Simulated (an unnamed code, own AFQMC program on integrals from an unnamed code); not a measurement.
# GeH₂O (singlet): AFQMC on the coupled-cluster ladder at scale of all distances = 2.022, cc-pVDZ

Aim: compute GeH₂O (singlet) with auxiliary-field quantum Monte Carlo on the same integrals as coupled cluster, and set the energies side by side.

Computed with the unnamed code, Gaussian basis, and an in-house AFQMC program on its integrals; all values are calculated. Level: cc-pVDZ, frozen cores.

Plan: PBE (unrestricted); r2SCAN (unrestricted); PBE0 (unrestricted); B3LYP (unrestricted); wB97M-V (unrestricted); B2PLYP (unrestricted); CCSD(T) on RHF; Phaseless AFQMC, single-determinant trial on RHF; UHF; CCSD(T) on UHF; Phaseless AFQMC, CISD trial on UHF; Phaseless AFQMC, single-determinant trial on UHF.

12 further runs of the same task are left out: 2 for a known fault of the program, 10 that didn't finish.

## Step 1: The system

The geometry derives from a PBE0/def2-TZVP stationary point (not a proven minimum). All distances are scaled together. No spin-orbit coupling is included. The filled d shell of Ge may be among the frozen orbitals whatever the setting's name suggests; the logs give the count.

4 atoms, charge 0, spin multiplicity 1.

Atoms are counted from 1 here; the program's logs count them from 0.

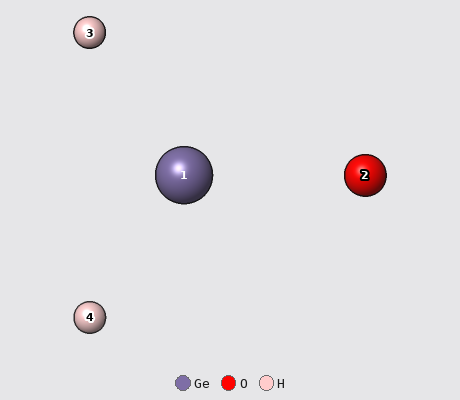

The structure; germanium purple, oxygen red, hydrogen pink; atoms are numbered from 1 in the order of the file.

## Step 2: PBE (unrestricted)

in.yaml

```yaml
crystal:
  periodic: [false, false, false]
  atoms:
    - {symbol: Ge, position_ang: [0.000000, 0.000000, 0.544309]}
    - {symbol: O, position_ang: [0.000000, 0.000000, -2.756161]}
    - {symbol: H, position_ang: [0.000000, 2.601515, 2.261219]}
    - {symbol: H, position_ang: [0.000000, -2.601515, 2.261219]}
basis:
  gaussian: {orbitals: cc-pVDZ}
magnetization: {spin_polarized: true, initial_magnetization: 0}
hamiltonian: {xc: {name: PBE}}
output: {orbitals: {seedname: orbitals}}
```

Command:

```bash
> dft run in.yaml --threads 1 --pin off --events-out ev --progress --plain --max-ram 1382MiB
```

Output, cut to the lines that bear on the results:

```text
Functional definition: PBE
  name "PBE"
  cite "Perdew, Burke & Ernzerhof, Phys. Rev. Lett. 77, 3865 (1996) doi:10.1103/PhysRevLett.77.3865"
  parent pbe
[...]
626 factors; their error is unknown
[...]
mean field -58575.09621498 eV, -2152.5950822742 hartree, gradient 1.5e-6 eV, S^2 2.244791; 23 other end points of the search recorded, 0 dependent functions left out
reference -58575.09625559 eV, -2152.5950837666 hartree; 21, 21 occupied and 30, 30 virtual orbitals, 626 factors
Total energy: -58575.09625559 eV, -2152.5950837666 hartree
```

Wall time 25 s (1 thread of Intel Xeon Platinum 8488C (Sapphire Rapids), shared host).

From the report: ⟨S²⟩ of the determinant 2.245 (pure singlet: 0.00). The determinant is far from a pure spin state, so its energy mixes those of several spin states (harmless only where they are near-degenerate, as at dissociation).

## Step 3: r2SCAN (unrestricted)

in.yaml, as its differences from that of step 2:

```diff
@@ -10,3 +10,2 @@
 magnetization: {spin_polarized: true, initial_magnetization: 0}
-hamiltonian: {xc: {name: PBE}}
-output: {orbitals: {seedname: orbitals}}
+hamiltonian: {xc: {name: r2SCAN}}
```

The command is unchanged.

Output, cut to the lines that bear on the results:

```text
Functional definition: r2SCAN
  name "r2SCAN"
  cite "Furness, Kaplan, Ning, Perdew & Sun, J. Phys. Chem. Lett. 11, 8208 (2020) doi:10.1021/acs.jpclett.0c02405"
  cite "Furness, Kaplan, Ning, Perdew & Sun, J. Phys. Chem. Lett. 11, 9248 (2020) doi:10.1021/acs.jpclett.0c03077"
  parent r2scan
[...]
626 factors; their error is unknown
[...]
mean field -58584.41159802 eV, -2152.9374162867 hartree, gradient 9.9e-7 eV, S^2 2.315155; 18 other end points of the search recorded, 0 dependent functions left out
reference -58584.41160945 eV, -2152.9374167069 hartree; 21, 21 occupied and 30, 30 virtual orbitals, 626 factors
Total energy: -58584.41160945 eV, -2152.9374167069 hartree
```

Run time: 81 s. Hardware: 1 thread of Intel Xeon Platinum 8488C (Sapphire Rapids), shared host.

From the report: ⟨S²⟩ of the determinant 2.315 (pure singlet: 0.00). The determinant is far from a pure spin state, so its energy mixes those of several spin states (harmless only where they are near-degenerate, as at dissociation).

## Step 4: PBE0 (unrestricted)

in.yaml, as its differences from that of step 3:

```diff
@@ -10,2 +10,3 @@
 magnetization: {spin_polarized: true, initial_magnetization: 0}
-hamiltonian: {xc: {name: r2SCAN}}
+hamiltonian: {xc: {name: PBE0}}
+output: {orbitals: {seedname: orbitals}}
```

Same command.

Output, cut to the lines that bear on the results:

```text
Functional definition: PBE0
  name "PBE0"
  cite "Adamo & Barone, J. Chem. Phys. 110, 6158 (1999) doi:10.1063/1.478522"
  cite "Perdew, Burke & Ernzerhof, Phys. Rev. Lett. 77, 3865 (1996) doi:10.1103/PhysRevLett.77.3865"
  parent pbe
[...]
546 factors; integrals over basis functions are off by at most 8.0e-4 eV
[...]
mean field -58576.39844247 eV, -2152.6429382520 hartree, gradient 3.3e-6 eV, S^2 2.665079; 13 other end points of the search recorded, 0 dependent functions left out
reference -58576.39847292 eV, -2152.6429393708 hartree; 21, 21 occupied and 30, 30 virtual orbitals, 546 factors
Total energy: -58576.39847292 eV, -2152.6429393708 hartree
```

It took 28 s on 1 thread of Intel Xeon Platinum 8488C (Sapphire Rapids), shared host.

From the report: ⟨S²⟩ of the determinant 2.665 (pure singlet: 0.00). The determinant is far from a pure spin state, so its energy mixes those of several spin states (harmless only where they are near-degenerate, as at dissociation).

## Step 5: B3LYP (unrestricted)

in.yaml, as its differences from that of step 4:

```diff
@@ -10,3 +10,2 @@
 magnetization: {spin_polarized: true, initial_magnetization: 0}
-hamiltonian: {xc: {name: PBE0}}
-output: {orbitals: {seedname: orbitals}}
+hamiltonian: {xc: {name: B3LYP}}
```

Same command.

Output, cut to the lines that bear on the results:

```text
Functional definition: B3LYP
  name "B3LYP"
  cite "Stephens, Devlin, Chabalowski & Frisch, J. Phys. Chem. 98, 11623 (1994) doi:10.1021/j100096a001"
  cite "Becke, Phys. Rev. A 38, 3098 (1988) doi:10.1103/PhysRevA.38.3098"
  cite "Lee, Yang & Parr, Phys. Rev. B 37, 785 (1988) doi:10.1103/PhysRevB.37.785"
  cite "Vosko, Wilk & Nusair, Can. J. Phys. 58, 1200 (1980) doi:10.1139/p80-159"
[...]
546 factors; integrals over basis functions are off by at most 8.0e-4 eV
[...]
mean field -58587.14555073 eV, -2153.0378871957 hartree, gradient 5.1e-6 eV, S^2 2.527760; 24 other end points of the search recorded, 0 dependent functions left out
reference -58587.14580639 eV, -2153.0378965910 hartree; 21, 21 occupied and 30, 30 virtual orbitals, 546 factors
Total energy: -58587.14580639 eV, -2153.0378965910 hartree
```

It took 56 s on 1 thread of Intel Xeon Platinum 8488C (Sapphire Rapids), shared host.

From the report: ⟨S²⟩ of the determinant 2.528 (pure singlet: 0.00). The determinant is far from a pure spin state, so its energy mixes those of several spin states (harmless only where they are near-degenerate, as at dissociation).

## Step 6: wB97M-V (unrestricted)

in.yaml, as its differences from that of step 5:

```diff
@@ -10,2 +10,3 @@
 magnetization: {spin_polarized: true, initial_magnetization: 0}
-hamiltonian: {xc: {name: B3LYP}}
+hamiltonian: {xc: {name: wB97M-V}}
+output: {orbitals: {seedname: orbitals}}
```

Same command.

Output, cut to the lines that bear on the results:

```text
Functional definition: wB97M-V
  name "wB97M-V"
  cite "Mardirossian & Head-Gordon, J. Chem. Phys. 144, 214110 (2016) doi:10.1063/1.4952647"
  cite "Becke, J. Chem. Phys. 107, 8554 (1997) doi:10.1063/1.475007"
  cite "Vydrov & Van Voorhis, J. Chem. Phys. 133, 244103 (2010) doi:10.1063/1.3521275"
  # Of w^i u^j: cxij and so on, Table III.
[...]
  gx(w, u) = 1 - cx + cx01*u + cx10*w
  gss(w, u) = css00 + css04*u^4 + css10*w + css20*w^2 + css43*w^4*u^3
  gos(w, u) = cos00 + cos10*w + (cos20 + cos21*u)*w^2 + (cos60 + cos61*u)*w^6
[...]
      + integral(e_c_pw_mod_opposite_spin*gos(b97_w_opposite, b97_u_opposite)) + vv10(b, c)
546 factors; integrals over basis functions are off by at most 8.0e-4 eV
147 factors; integrals over basis functions are off by at most 6.2e-5 eV
[...]
mean field -58581.49095999 eV, -2152.8300848191 hartree, gradient 2.6e-6 eV, S^2 2.725103; 14 other end points of the search recorded, 0 dependent functions left out
reference -58581.49099550 eV, -2152.8300861239 hartree; 21, 21 occupied and 30, 30 virtual orbitals, 546 factors
Total energy: -58581.49099550 eV, -2152.8300861239 hartree
```

Wall time 95 s (1 thread of Intel Xeon Platinum 8488C (Sapphire Rapids), shared host); peak memory 0.27 GiB.

From the report: ⟨S²⟩ of the determinant 2.725 (pure singlet: 0.00). The determinant is far from a pure spin state, so its energy mixes those of several spin states (harmless only where they are near-degenerate, as at dissociation).

## Step 7: B2PLYP (unrestricted)

in.yaml, as its differences from that of step 6:

```diff
@@ -10,3 +10,3 @@
 magnetization: {spin_polarized: true, initial_magnetization: 0}
-hamiltonian: {xc: {name: wB97M-V}}
-output: {orbitals: {seedname: orbitals}}
+hamiltonian: {xc: {name: B2PLYP}}
+correlation: {electrons: outside_noble_gas}
```

Same command.

Output, cut to the lines that bear on the results:

```text
Functional definition: B2PLYP
  name "B2PLYP"
  cite "Grimme, J. Chem. Phys. 124, 034108 (2006) doi:10.1063/1.2148954"
  cite "Becke, Phys. Rev. A 38, 3098 (1988) doi:10.1103/PhysRevA.38.3098"
  cite "Lee, Yang & Parr, Phys. Rev. B 37, 785 (1988) doi:10.1103/PhysRevB.37.785"
[...]
546 factors; integrals over basis functions are off by at most 8.0e-4 eV
[...]
mean field -58571.28370401 eV, -2152.4549750802 hartree, gradient 3.4e-6 eV, S^2 2.791872; 16 other end points of the search recorded, 0 dependent functions left out
15 core orbitals not correlated: weight in the atoms' cores, before any rotation towards them, 1.000 or more for the frozen orbitals, at most 0.000 for the correlated occupied ones
reference -58571.28386585 eV, -2152.4549810277 hartree; 6, 6 occupied and 30, 30 virtual orbitals, 546 factors
second order -4.94677018 eV of doubles, -0.00000000 eV of singles
Total energy: -58572.61949380 eV, -2152.5040644495 hartree
```

Run time: 29 s. Hardware: 1 thread of Intel Xeon Platinum 8488C (Sapphire Rapids), shared host.

From the report: ⟨S²⟩ of the determinant 2.792 (pure singlet: 0.00). The determinant is far from a pure spin state, so its energy mixes those of several spin states (harmless only where they are near-degenerate, as at dissociation).

## Step 8: CCSD(T) on RHF

in.yaml, as its differences from that of step 7:

```diff
@@ -9,4 +9,3 @@
   gaussian: {orbitals: cc-pVDZ}
-magnetization: {spin_polarized: true, initial_magnetization: 0}
-hamiltonian: {xc: {name: B2PLYP}}
-correlation: {electrons: outside_noble_gas}
+magnetization: {spin_polarized: false}
+correlation: {method: ccsd_t, electrons: outside_noble_gas, hamiltonian_folder: ham}
```

The command is unchanged.

Output, cut to the lines that bear on the results:

```text
Functional definition: HF
  name "HF"
  cite "Fock, Z. Phys. 61, 126 (1930) doi:10.1007/BF01340294"
  parent pbe
[...]
546 factors; integrals over basis functions are off by at most 8.0e-4 eV
[...]
mean field -58526.89964661 eV, -2150.8238910556 hartree, gradient 9.3e-7 eV, S^2 0.000000; 16 other end points of the search recorded, 0 dependent functions left out; unrestricted orbitals would lower it
[...]
determinant -58526.89964661 eV, -2150.8238910556 hartree, with singles and doubles -58536.30047151 eV, -2151.1693649984 hartree
determinant -58526.88644824 eV, -2150.8234060244 hartree, with singles and doubles -58536.09958550 eV, -2151.1619825737 hartree
determinant -58526.85882838 eV, -2150.8223910134 hartree, with singles and doubles -58536.09926641 eV, -2151.1619708475 hartree
determinant -58523.03181613 eV, -2150.6817509072 hartree, with singles and doubles -58533.37538138 eV, -2151.0618699189 hartree
[...]
determinant -58526.88644824 eV, -2150.8234060244 hartree, with singles and doubles -58537.37606255 eV, -2151.2088922401 hartree
determinant -58526.85882838 eV, -2150.8223910134 hartree, with singles and doubles -58536.34436741 eV, -2151.1709781431 hartree
[...]
unrestricted determinant -58534.04717424 eV, -2151.0865578512 hartree, S^2 2.9257
15 core orbitals not correlated: weight in the atoms' cores, before any rotation towards them, 1.000 or more for the frozen orbitals, at most 0.000 for the correlated occupied ones
reference -58526.88644824 eV, -2150.8234060244 hartree; 6, 6 occupied and 30, 30 virtual orbitals, 546 factors
second order -6.50979644 eV of doubles, -0.00000000 eV of singles
cycle   1  -7.73221368 eV  change    -1.2e0 eV  update   2.2e-1
[...]
cycle  58  -10.48950475 eV  change    4.5e-6 eV  update   5.1e-7
perturbative correction -5.55249040 eV, -0.2040502587 hartree
WARN: the results are in doubt because among natural orbitals the method converges to other amplitudes
Total energy: -58542.92844339 eV, -2151.4129384726 hartree
In doubt: among natural orbitals the method converges to other amplitudes
```

It took 24 s on 1 thread of Intel Xeon Platinum 8488C (Sapphire Rapids), shared host.

From the report: correlation -16.0420 eV; T1 0.105; largest double amplitude 0.68. Mind the lines of doubt at the end of the log.

This run also writes the integrals to the folder ham.

## Step 9: Phaseless AFQMC, single-determinant trial on RHF

It reads the integrals that the CCSD(T) run on this determinant wrote.

Command:

```bash
> afqmc ham --method phaseless --trial hf --walkers 120 --populations 1 --least-time 40 --time-step 0.005 --steps-per-block 20 --equilibration-blocks 160 --max-blocks 600 --target-error 0.00252 --factor-cut 1e-05 --seed 1531 --taylor-order 6
```

Output:

```text
orbitals 36  electrons 6 6  factors 209 of 546
reference energy -2150.82340602 Eh
CCSD correlation -0.38549225 Eh in 78 cycles, weight of the determinant in the CISD state 0.1755
energy of the start -2150.823406 Eh
 block  time / (1/Eh)  mean weight  energy / Eh
     1     0.100  1.0022  -2150.885166
     2     0.200  1.0024  -2150.934615
     3     0.300  1.0021  -2150.958560
     4     0.400  0.9991  -2150.983067
     5     0.500  1.0025  -2151.007577
     6     0.600  1.0005  -2151.014410
     7     0.700  1.0001  -2151.022446
     8     0.800  1.0028  -2151.046831
     9     0.900  1.0011  -2151.061009
    10     1.000  1.0029  -2151.056003
    20     2.000  0.9973  -2151.101240
    39     3.900  0.9987  -2151.157347
    58     5.800  1.0019  -2151.075313
    77     7.700  0.9993  -2151.106921
    96     9.600  1.0009  -2151.122065
   115    11.500  0.9987  -2151.152457
   134    13.400  1.0000  -2151.164045
   153    15.300  1.0018  -2151.121162
   172    17.200  0.9953  -2151.147821
   191    19.100  0.9995  -2151.117852
   210    21.000  0.9989  -2151.208682
   229    22.900  1.0002  -2151.203673
   248    24.800  1.0018  -2151.143954
   267    26.700  0.9994  -2151.177889
   286    28.600  0.9997  -2151.117926
   305    30.500  0.9994  -2151.122096
   324    32.400  1.0023  -2151.201497
   343    34.300  1.0025  -2151.182733
   362    36.200  0.9972  -2151.188373
   381    38.100  1.0000  -2151.134375
   400    40.000  0.9950  -2151.097281
   419    41.900  1.0031  -2151.155861
   438    43.800  1.0040  -2151.127751
   457    45.700  0.9999  -2151.051599
   476    47.600  0.9998  -2151.163247
   495    49.500  1.0009  -2151.075262
   514    51.400  0.9987  -2151.099568
   533    53.300  0.9997  -2151.169450
   552    55.200  1.0005  -2151.090645
   571    57.100  0.9992  -2151.183806
   590    59.000  1.0034  -2151.128551
   609    60.900  1.0016  -2151.145256
   628    62.800  0.9943  -2151.110167
   647    64.700  1.0038  -2151.132089
   666    66.600  1.0002  -2151.189146
   685    68.500  1.0026  -2151.147013
   704    70.400  0.9931  -2151.197871
   723    72.300  1.0017  -2151.162805
   742    74.200  1.0012  -2151.117405
blocks merged  error / Eh  count
     1  0.001641  600
     2  0.002100  300
     4  0.002655  150
     8  0.003270  75
    16  0.004049  37
    32  0.004716  18
    64  0.006275  9
energy -2151.152852 +/- 0.004716 Eh
```

Energy -58535.8511 ± 0.1283 eV. Caveats: constraint bias not in the error; error above the target; other amplitudes. The error still grows with block length (0.1102 to 0.1708 eV), so the bar may be too small.

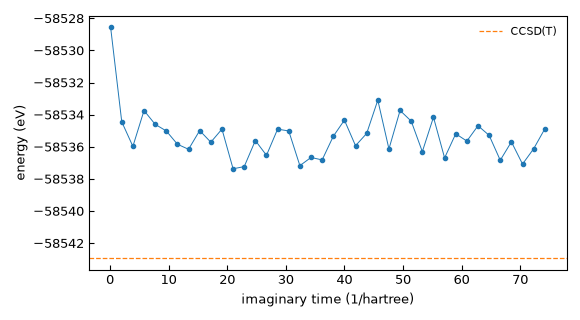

Block energies along the walk.

## Step 10: UHF

in.yaml, as its differences from that of step 8:

```diff
@@ -9,3 +9,4 @@
   gaussian: {orbitals: cc-pVDZ}
-magnetization: {spin_polarized: false}
-correlation: {method: ccsd_t, electrons: outside_noble_gas, hamiltonian_folder: ham}
+magnetization: {spin_polarized: true, initial_magnetization: 0}
+hamiltonian: {xc: hf}
+output: {orbitals: {seedname: orbitals}}
```

Command:

```bash
> dft run in.yaml --threads 1 --pin off --events-out ev --progress --plain --max-ram 1382MiB
```

Output, cut to the lines that bear on the results:

```text
Functional definition: HF
  name "HF"
  cite "Fock, Z. Phys. 61, 126 (1930) doi:10.1007/BF01340294"
  parent pbe
[...]
546 factors; integrals over basis functions are off by at most 8.0e-4 eV
[...]
mean field -58534.04717424 eV, -2151.0865578512 hartree, gradient 2.3e-6 eV, S^2 2.925748; 14 other end points of the search recorded, 0 dependent functions left out
reference -58534.04717424 eV, -2151.0865578512 hartree; 21, 21 occupied and 30, 30 virtual orbitals, 546 factors
Total energy: -58534.04717424 eV, -2151.0865578512 hartree
```

Wall time 24 s (1 thread of Intel Xeon Platinum 8488C (Sapphire Rapids), shared host).

From the report: ⟨S²⟩ of the determinant 2.926 (pure singlet: 0.00). The determinant is far from a pure spin state, so its energy mixes those of several spin states (harmless only where they are near-degenerate, as at dissociation).

## Step 11: CCSD(T) on UHF

in.yaml, as its differences from that of step 10:

```diff
@@ -10,3 +10,2 @@
 magnetization: {spin_polarized: true, initial_magnetization: 0}
-hamiltonian: {xc: hf}
-output: {orbitals: {seedname: orbitals}}
+correlation: {method: ccsd_t, electrons: outside_noble_gas, hamiltonian_folder: ham}
```

The command is unchanged.

Output, cut to the lines that bear on the results:

```text
Functional definition: HF
  name "HF"
  cite "Fock, Z. Phys. 61, 126 (1930) doi:10.1007/BF01340294"
  parent pbe
[...]
546 factors; integrals over basis functions are off by at most 8.0e-4 eV
[...]
mean field -58534.04717424 eV, -2151.0865578512 hartree, gradient 2.3e-6 eV, S^2 2.925748; 79 other end points of the search recorded, 0 dependent functions left out
determinant -58534.04717424 eV, -2151.0865578512 hartree, with singles and doubles -58538.89871345 eV, -2151.2648486286 hartree
determinant -58533.99495501 eV, -2151.0846388298 hartree, with singles and doubles -58538.84872166 eV, -2151.2630114643 hartree
determinant -58533.95249883 eV, -2151.0830785939 hartree, with singles and doubles -58538.79658718 eV, -2151.2610955573 hartree
determinant -58533.85723607 eV, -2151.0795777521 hartree, with singles and doubles -58538.74562902 eV, -2151.2592228795 hartree
[...]
determinant -58533.64462472 eV, -2151.0717644293 hartree, with singles and doubles -58538.63498884 eV, -2151.2551569279 hartree
determinant -58533.60101621 eV, -2151.0701618461 hartree, with singles and doubles -58538.61777926 eV, -2151.2545244876 hartree
determinant -58533.58666911 eV, -2151.0696345997 hartree, with singles and doubles -58538.59986473 eV, -2151.2538661408 hartree
determinant -58533.49444746 eV, -2151.0662455168 hartree, with singles and doubles -58538.45610869 eV, -2151.2485832036 hartree
15 core orbitals not correlated: weight in the atoms' cores, before any rotation towards them, 1.000 or more for the frozen orbitals, at most 0.000 for the correlated occupied ones
reference -58534.04717424 eV, -2151.0865578512 hartree; 6, 6 occupied and 30, 30 virtual orbitals, 546 factors
second order -3.95545738 eV of doubles, -0.00000000 eV of singles
cycle   1  -4.88888177 eV  change   -1.8e-7 eV  update   8.7e-6
perturbative correction -0.07306068 eV, -0.0026849306 hartree
Total energy: -58539.00911670 eV, -2151.2689058731 hartree
```

Run time: 3.2 min. Hardware: 1 thread of Intel Xeon Platinum 8488C (Sapphire Rapids), shared host.

From the report: ⟨S²⟩ of the determinant 2.926 (pure singlet: 0.00); correlation -4.9619 eV; T1 0.029; largest double amplitude 0.12. The determinant is far from a pure spin state, so its energy mixes those of several spin states (harmless only where they are near-degenerate, as at dissociation).

This run also writes the integrals to the folder ham.

(Continued in part 2 of 2.)
